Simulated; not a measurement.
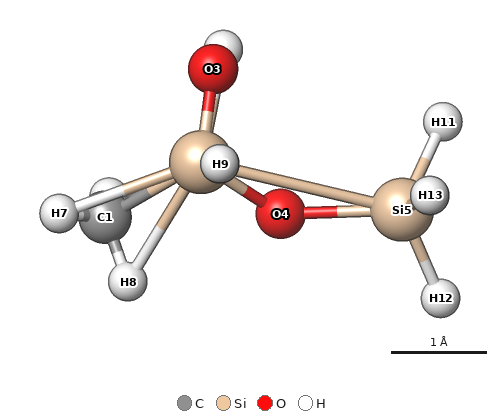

Figure 1. The input geometry (ball-and-stick view, seen at a tilt; atoms are numbered from 1 in the order of the input). Bond lengths as drawn: C–H 0.67 to 0.75 Å, C–Si 1.33 Å, H–O 0.78 Å, H–Si 0.95 to 1.71 Å, O–Si 1.01 to 1.30 Å and Si–Si 2.21 Å.

**Single-point calculation, with input and output: CH$_{8}$O$_{2}$Si$_{2}$ (charge +1)**

The run: single-point calculation of CH$_{8}$O$_{2}$Si$_{2}$, charge +1, multiplicity 2. Method and program: UKS B2PLYP/cc-pVDZ.

Some settings of this run were made unusual or wrong on purpose. The geometry comes from this level: PBE0-D4/def2-TZVP. Figures and captions count atoms from 1; the log counts them from 0 in places.

### Input file
```yaml
crystal:
  periodic: [false, false, false]
  atoms:
    - {symbol: C, position_ang: [-1.050643, 0.998569, 0.738993]}
    - {symbol: Si, position_ang: [0.102659, 0.361529, 0.538254]}
    - {symbol: O, position_ang: [0.770652, 0.885525, -0.015317]}
    - {symbol: O, position_ang: [-0.332323, -0.420507, -0.205306]}
    - {symbol: Si, position_ang: [0.273052, -1.442416, -0.727640]}
    - {symbol: H, position_ang: [-1.260240, 1.295119, 0.087237]}
    - {symbol: H, position_ang: [-0.946844, 1.259913, 1.343959]}
    - {symbol: H, position_ang: [-1.433798, 0.403780, 0.894915]}
    - {symbol: H, position_ang: [0.725819, -0.106869, 1.267770]}
    - {symbol: H, position_ang: [0.565805, 1.136462, -0.722245]}
    - {symbol: H, position_ang: [0.804169, -1.069605, -1.720172]}
    - {symbol: H, position_ang: [-0.507215, -2.167776, -0.961597]}
    - {symbol: H, position_ang: [0.974970, -1.841650, -0.218206]}
basis:
  gaussian: {orbitals: cc-pVDZ}
total_charge: 1
magnetization: {spin_polarized: true, initial_magnetization: 1}
hamiltonian: {xc: {name: B2PLYP}}
scf: {lower_state_search: full}
output: {forces: true}
```

Command:
```bash
dft run in.yaml --threads 4 --pin off --events-out ev --progress --plain --max-ram 10444MiB
```

### Output
```
Functional definition: B2PLYP
  name "B2PLYP"
  cite "Grimme, J. Chem. Phys. 124, 034108 (2006) doi:10.1063/1.2148954"
  cite "Becke, Phys. Rev. A 38, 3098 (1988) doi:10.1103/PhysRevA.38.3098"
  cite "Lee, Yang & Parr, Phys. Rev. B 37, 785 (1988) doi:10.1103/PhysRevB.37.785"
  parameter a = 0.53
  parameter c = 0.27
  exchange = (1 - a)*b88_x + a*exact_x
  correlation = (1 - c)*lyp_c + c*(mp2_os + mp2_ss)
1102 factors; integrals over basis functions are off by at most 6.7e-4 eV
mean field evaluation 1: about -20874.0146 eV, gradient 9.0e1 eV
mean field evaluation 2: about -20874.0207 eV, gradient 9.0e1 eV
mean field evaluation 4: about -20900.1307 eV, gradient 1.8e1 eV
mean field evaluation 8: about -20904.0367 eV, gradient 1.7e0 eV
mean field evaluation 16: about -20904.0837 eV, gradient 1.1e-2 eV
mean field evaluation 32: about -20872.3676 eV, gradient 6.4e1 eV
mean field evaluation 64: about -20903.9111 eV, gradient 4.3e0 eV
mean field evaluation 96: about -20650.2163 eV, gradient 2.1e2 eV
mean field evaluation 128: about -20902.9225 eV, gradient 3.9e0 eV
mean field -20904.08366444 eV, -768.2109053713 hartree, gradient 5.2e-6 eV, S^2 0.754405; 5 other end points of the search recorded, 0 dependent functions left out
13 core orbitals not correlated: weight in the atoms' cores, before any rotation towards them, 0.996 or more for the frozen orbitals, at most 0.002 for the correlated occupied ones
reference -20904.08381924 eV, -768.2109110600 hartree; 16, 15 occupied and 89, 90 virtual orbitals, 1102 factors
second order -21.13344035 eV of doubles, -0.00000000 eV of singles
the calculation of the forces begins
Total energy: -20909.78984813 eV, -768.4206037542 hartree
Atom 0 at    -1.050643     0.998569     0.738993 Å, force   -12.332934    11.266066   -20.156395 eV/Å
Atom 1 at     0.102659     0.361529     0.538254 Å, force   -51.253214   -42.254488   101.613864 eV/Å
Atom 2 at     0.770652     0.885525    -0.015317 Å, force   105.152953    79.021163   -65.236324 eV/Å
Atom 3 at    -0.332323    -0.420507    -0.205306 Å, force   -42.204924   -25.154515   -28.157207 eV/Å
Atom 4 at     0.273052    -1.442416    -0.727640 Å, force    -3.693045    -6.973684   -23.018084 eV/Å
Atom 5 at    -1.260240     1.295119     0.087237 Å, force   -10.133099    15.125628   -29.818125 eV/Å
Atom 6 at    -0.946844     1.259913     1.343959 Å, force     9.653062    25.836004    52.050146 eV/Å
Atom 7 at    -1.433798     0.403780     0.894915 Å, force   -22.865769   -31.724029     8.250750 eV/Å
Atom 8 at     0.725819    -0.106869     1.267770 Å, force    10.355602    -9.174752    16.605589 eV/Å
Atom 9 at     0.565805     1.136462    -0.722245 Å, force    -1.353312     7.950171   -18.320100 eV/Å
Atom 10 at     0.804169    -1.069605    -1.720172 Å, force     5.003592     3.663759    -9.607976 eV/Å
Atom 11 at    -0.507215    -2.167776    -0.961597 Å, force   -12.750945   -12.887114    -4.338987 eV/Å
Atom 12 at     0.974970    -1.841650    -0.218206 Å, force    26.422032   -14.694210    20.132850 eV/Å
Dipole moment:    -0.465486     0.703545     0.298549 e Å
```

### What the run reported

| quantity | value |
| --- | --- |
| outcome | converged |
| total energy | −20909.7898 eV |
| mean-field energy | −20904.0838 eV |
| ⟨S²⟩ | 0.754 |
| SCF solution under orbital rotations | stable |
| largest force (length of the vector) | 146.824 eV/Å |
| hardware | 4 threads of Arm Neoverse V1, 23 GiB of memory available, shared host |
| wall time | 19 s (CPU time 72 s) |
| peak memory | 0.58 GiB |

The input was spoiled on purpose: squeeze. The run converged all the same; its numbers are those of the faulty input and shouldn't be used.
